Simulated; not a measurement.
# TiAgHg$_{2}$: single-point calculation

- system: TiAgHg$_{2}$ (4 atoms in the cell)
- method: DFT PBEsol, scalar-relativistic, plane waves, PAW, no spin polarisation

The structure derives from an entry of the Crystallography Open Database. Figures and captions count atoms from 1; the log counts them from 0 in places.

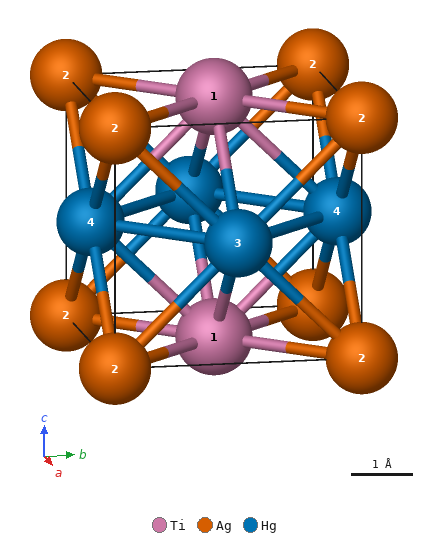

**Figure 1.** The input geometry (ball-and-stick view of the cell of the calculation, seen slightly off an axis; atoms are numbered from 1 in the order of the input). An atom can appear more than once, as a periodic image. Near neighbours in the periodic cell (some may lie outside the picture): Ti has 4 Ag at 2.93 Å and 8 Hg at 2.90 Å; Ag has 8 Hg at 2.90 Å and 4 Ti at 2.93 Å; Hg has 4 Ag at 2.90 Å, 4 Hg at 2.93 Å and 4 Ti at 2.90 Å.

### Results in brief

- outcome: converged
- space group (tolerance 0.01 Å): P4/mmm (123)
- electrons treated: 71
- free energy: −37331.9166 eV
- Fermi energy: 18.417 eV
- gap on the k-point mesh: none (metallic)
- pressure: 7.76 GPa
- largest force (length of the vector): under 0.001 eV/Å
- hardware: 1 thread of Intel Xeon (Sapphire Rapids), 16 GiB of memory available, shared host
- wall time: 2 s
- peak memory: 0.44 GiB

Spin–orbit coupling is left out, which matters for Hg. The cell is under a pressure of 7.8 GPa at this level, so it is not at its equilibrium volume.

### Input
```yaml
crystal:
  lattice:
    - [4.15, 0.0, 0.0]
    - [0.0, 4.15, 0.0]
    - [0.0, 0.0, 4.06]
  atoms:
    - { symbol: Ti, position: [0.5, 0.5, 0.0] }
    - { symbol: Ag, position: [0.0, 0.0, 0.0] }
    - { symbol: Hg, position: [0.0, 0.5, 0.5] }
    - { symbol: Hg, position: [0.5, 0.0, 0.5] }
basis:
  ecutwfc: 420
kpoints:
  mp_grid: { grid: [4, 4, 4] }
hamiltonian:
  xc: pbesol
scf:
  occupations: { method: gaussian, width: 0.1 }
output:
  forces: true
  stress: true
  eigenvalues: true
```

Command:
```bash
dft run input.yaml --threads 1 --pin off --max-ram 3072MiB --backend cpu --events-out ev --progress --plain --runs-dir out
```

### Output
```
Engine: dft, x86_64-unknown-linux-gnu
Pseudopotentials: kind: paw
Pseudopotential: Ti, paw, valence charge 12, recommended cutoff 420 eV (normal), Ti.paw
Pseudopotential: Ag, paw, valence charge 19, recommended cutoff 420 eV (normal), Ag.paw
Pseudopotential: Hg, paw, valence charge 20, recommended cutoff 420 eV (normal), Hg.paw
Functional definition: PBEsol
  exchange = pbesol_x
  correlation = pbesol_c
Crystal: 4 atoms, lattice volume = 69.923 Å³
Basis set: ecut = 420 eV, 1357 PW (Γ), exchange–correlation on 60×60×60 points (8 copies of the dense FFT grid, shifted against one another)
Bands: 43, of which v1, the nominal top of the filled ones, is band 36 counted from 1 (35 counted from 0)
Symmetry: 16 space group operations
Space group: P4/mmm (ITA 123), of the structure as read, at distance tolerance 4.1e-5 Å
k-points: 18 of 64
Non-local potential: Ti, projectors of the file, l = 0: 3, l = 1: 2, l = 2: 3, l = 3: 1
Non-local potential: Ag, projectors of the file, l = 0: 3, l = 1: 2, l = 2: 2, l = 3: 1
Non-local potential: Hg, projectors of the file, l = 0: 3, l = 1: 2, l = 2: 2, l = 3: 1
PAW form: soft (Blöchl's): semilocal exchange-correlation on the pseudo side does not see the compensation charge
PAW frozen core: Ti, regenerated for the run's functional, and the local potential with it (the file was generated under x = pbe(κ = 0.804, μ = 0.2195149727645171), c = pbe(β = 0.06672455060314922))
PAW frozen core: Ag, regenerated for the run's functional, and the local potential with it (the file was generated under x = pbe(κ = 0.804, μ = 0.2195149727645171), c = pbe(β = 0.06672455060314922))
PAW frozen core: Hg, regenerated for the run's functional, and the local potential with it (the file was generated under x = pbe(κ = 0.804, μ = 0.2195149727645171), c = pbe(β = 0.06672455060314922))
PAW one-centre angular grid: Ti, 590 points (default); XC on 64 Gauss nodes
PAW one-centre angular grid: Ag, 590 points (default); XC on 64 Gauss nodes
PAW one-centre angular grid: Hg, 590 points (default); XC on 64 Gauss nodes
Initial density: superposition of atomic densities (neutral atoms: chi_scale 0, normalization atom), corrected by the library's trained network
Initial wavefunctions: pseudopotential atomic-orbital guess
Functional: x = pbesol(κ = 0.804, μ = 0.12345679012345678), c = pbesol(β = 0.046)
SCF iter   1: F=—  HF=-37331.933629 eV  |F-HF|=—  |Δ(HF+E_count)|=         —  Δρ=1.16e-2  dr2=1.13e-1  ethr=1.77e-3  ⟨swp⟩=5.3  Hψ=2402  notcnv=0
preconditioner: auto → Kerker (q_TF=auto, 2.735 Å⁻¹)  [metal: Δε(μ)=0.014 eV  Ē_g=8.897 eV  σ=0.100 eV  W_gap=0.08  n_scr=26 (ndim 8)  ℏωp=27.7 eV  f_vac=0.000  D(μ)=7.59/eV (n_scr^D=92)]
SCF iter   2: F=—  HF=-37331.921542 eV  |F-HF|=—  |Δ(HF+E_count)|=   1.21e-2  Δρ=6.03e-3  dr2=3.51e-2  ethr=1.59e-4  ⟨swp⟩=2.0  Hψ=996  notcnv=0  defer=5
SCF iter   3: F=—  HF=-37331.916708 eV  |F-HF|=—  |Δ(HF+E_count)|=   4.83e-3  Δρ=6.95e-4  dr2=5.46e-4  ethr=4.94e-5  ⟨swp⟩=2.0  Hψ=809  notcnv=0  defer=5
SCF iter   4: F=—  HF=-37331.916667 eV  |F-HF|=—  |Δ(HF+E_count)|=   4.05e-5  Δρ=3.04e-4  dr2=9.62e-5  ethr=7.70e-7  ⟨swp⟩=2.1  Hψ=936  notcnv=0  defer=5
SCF iter   5: F=—  HF=-37331.916621 eV  |F-HF|=—  |Δ(HF+E_count)|=   4.65e-5  Δρ=8.74e-5  dr2=1.04e-5  ethr=1.36e-7  ⟨swp⟩=2.0  Hψ=993  notcnv=0  defer=5
SCF iter   6: F=—  HF=-37331.916618 eV  |F-HF|=—  |Δ(HF+E_count)|=   2.86e-6  Δρ=2.56e-5  dr2=5.68e-7  ethr=1.47e-8  ⟨swp⟩=2.1  Hψ=1036  notcnv=0  defer=5
SCF iter   7: F=-37331.916618 eV  HF=-37331.916618 eV  |F-HF|=1.68e-8  |Δ(HF+E_count)|=   1.04e-7  Δρ=9.26e-6  dr2=4.65e-8  ethr=1.41e-10  ⟨swp⟩=7.8  Hψ=2905  notcnv=0
SCF 1 converged in 7 iterations: F = -37331.916618 eV  dr2 = 4.65e-8
  greatest PAW one-centre occupation: 1.001 electrons in one spin orbital (limit 2), on the Ag atom at site 1 (counted from 0), in its partial waves of l = 0
```

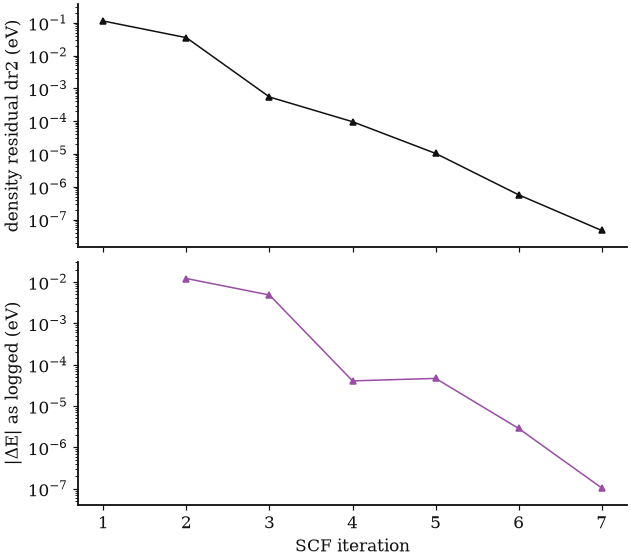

**Figure 2.** Convergence of the self-consistent field: density residual dr2 and size of the energy change against the SCF iteration. The residual falls at every step.

```
SCF converged after 7 iterations
Free energy (F): -37331.916618 eV
Harris-Foulkes:  -37331.916618 eV  (|F-HF|=1.68e-8)
Internal energy: -37331.874751 eV  (E = F + TS)
E sigma→0 (E₀):  -37331.895684 eV
Entropy (-TS):   -0.041867 eV (-10.467 meV/atom)
Fermi energy:    18.416960 eV
--- Per-component energies (eV) ---
  E_band       = -982.534044
  E_kinetic    = 2012.249278
  E_local      = -7379.927077  (includes V_loc(G=0)·N_el)
  E_nonlocal   = 240.549175
  E_hartree    = 3246.982166
  E_xc         = -722.951874
  E_vxc        = -885.588797  (∫ρ·V_xc dr)
  E_paw        = -24455.217539  (= ΣΔE_a)
  E_vpaw       = -1463.777550  (= ΣTr[D̂ρ^β])
  E_aug_tail   = 0.002242  (compensation charges beyond the density's cutoff)
  E_ewald      = -10274.680547
  E_core_change = 1.119426  (= ΣΔE_core)
  E_smearing   = -0.041867  (= −TS)
  E_closure    = 0.000000  (closes the sum)
  Σ components = -37331.916618   (vs F -37331.916618, Δ=0.00e0)
--- Forces (eV/Å), atoms counted from 1 ---
  atom   1  Ti     0.00000000     0.00000000     0.00000000
  atom   2  Ag     0.00000000     0.00000000     0.00000000
  atom   3  Hg     0.00000000    -0.00000000     0.00000000
  atom   4  Hg     0.00000000     0.00000000     0.00000000
  max |Σ_I F_I| component: 1.07e-28 eV/Å
--- Stress (GPa, compression-positive) ---
        8.899932       0.000000       0.000000
        0.000000       8.899932       0.000000
        0.000000       0.000000       5.469980
  P = ⅓ Tr σ = 7.7566 GPa (77.566 kbar)
--- Band table (eV; the first three rows and the last of 18) ---
  k-point 0: bands = ["-97.0923", "-97.0885", "-73.8383", "-45.4989", "-45.4989", "-45.4751", "-45.4643", "-45.4319", "-45.4319", "-38.6327", "-37.3563", "-37.3563", "-37.3170", "-15.0251", "-15.0251", "-14.9618", "8.3813", "9.4518", "9.5260", "9.9136", "10.0380", "10.0380", "10.5053", "11.2953", "11.2953", "11.9538", "12.7418", "13.4985", "13.8512", "13.9502", "14.5535", "14.5535", "18.1758", "18.4576", "18.4576", "18.7308", "18.9016", "19.8652", "19.8652", "19.8704", "22.3566", "24.3683", "25.7170"]
  k-point 1: bands = ["-97.0923", "-97.0885", "-73.8383", "-45.4989", "-45.4989", "-45.4754", "-45.4646", "-45.4318", "-45.4318", "-38.6322", "-37.3565", "-37.3565", "-37.3177", "-15.0258", "-15.0258", "-14.9703", "8.8318", "9.5849", "9.6028", "10.1944", "10.1944", "10.3167", "10.9513", "11.3608", "11.3608", "11.9706", "12.7425", "13.4003", "13.5282", "13.6843", "13.8530", "13.8530", "15.8003", "18.2358", "18.2358", "18.2739", "19.3720", "19.8233", "21.0663", "21.0663", "21.2516", "25.4647", "26.4058"]
  k-point 2: bands = ["-97.0923", "-97.0885", "-73.8383", "-45.4988", "-45.4988", "-45.4757", "-45.4649", "-45.4318", "-45.4318", "-38.6316", "-37.3566", "-37.3566", "-37.3184", "-15.0265", "-15.0265", "-14.9787", "9.2726", "9.6468", "9.7640", "10.3826", "10.3826", "11.4477", "11.4477", "11.6473", "11.6882", "11.9904", "12.3587", "12.7432", "12.9489", "13.2267", "13.2267", "13.2991", "14.1215", "17.9551", "17.9551", "18.4669", "19.3632", "19.7785", "20.1771", "23.3984", "23.3984", "24.0589", "24.0589"]
  k-point 17: bands = ["-97.0904", "-97.0904", "-73.8383", "-45.5164", "-45.4846", "-45.4703", "-45.4703", "-45.4469", "-45.4151", "-38.6317", "-37.3568", "-37.3568", "-37.3176", "-15.0317", "-15.0317", "-14.9718", "9.6442", "9.6442", "9.7215", "9.7714", "10.9805", "10.9805", "11.2550", "11.2550", "11.2879", "11.4261", "13.5775", "13.5775", "13.6154", "13.7635", "14.3211", "16.2127", "16.5045", "16.7739", "16.7739", "17.0603", "17.0603", "18.0354", "19.7643", "19.8140", "21.4207", "21.4207", "22.7294"]
```

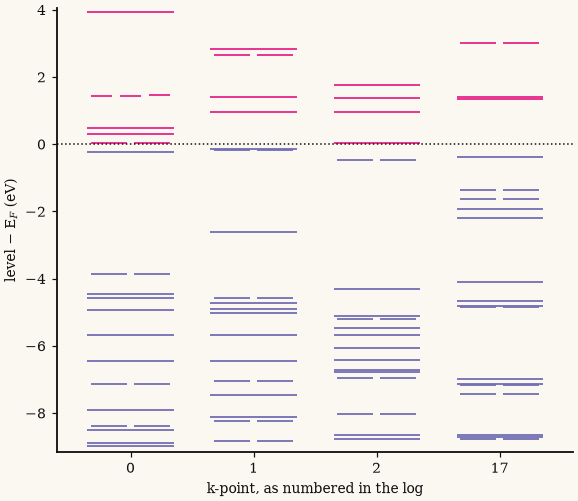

**Figure 3.** Kohn–Sham levels near the Fermi level (dotted) at the few k-points that the log prints; levels within 0.02 eV of each other stand side by side. The system is metallic on the full mesh.
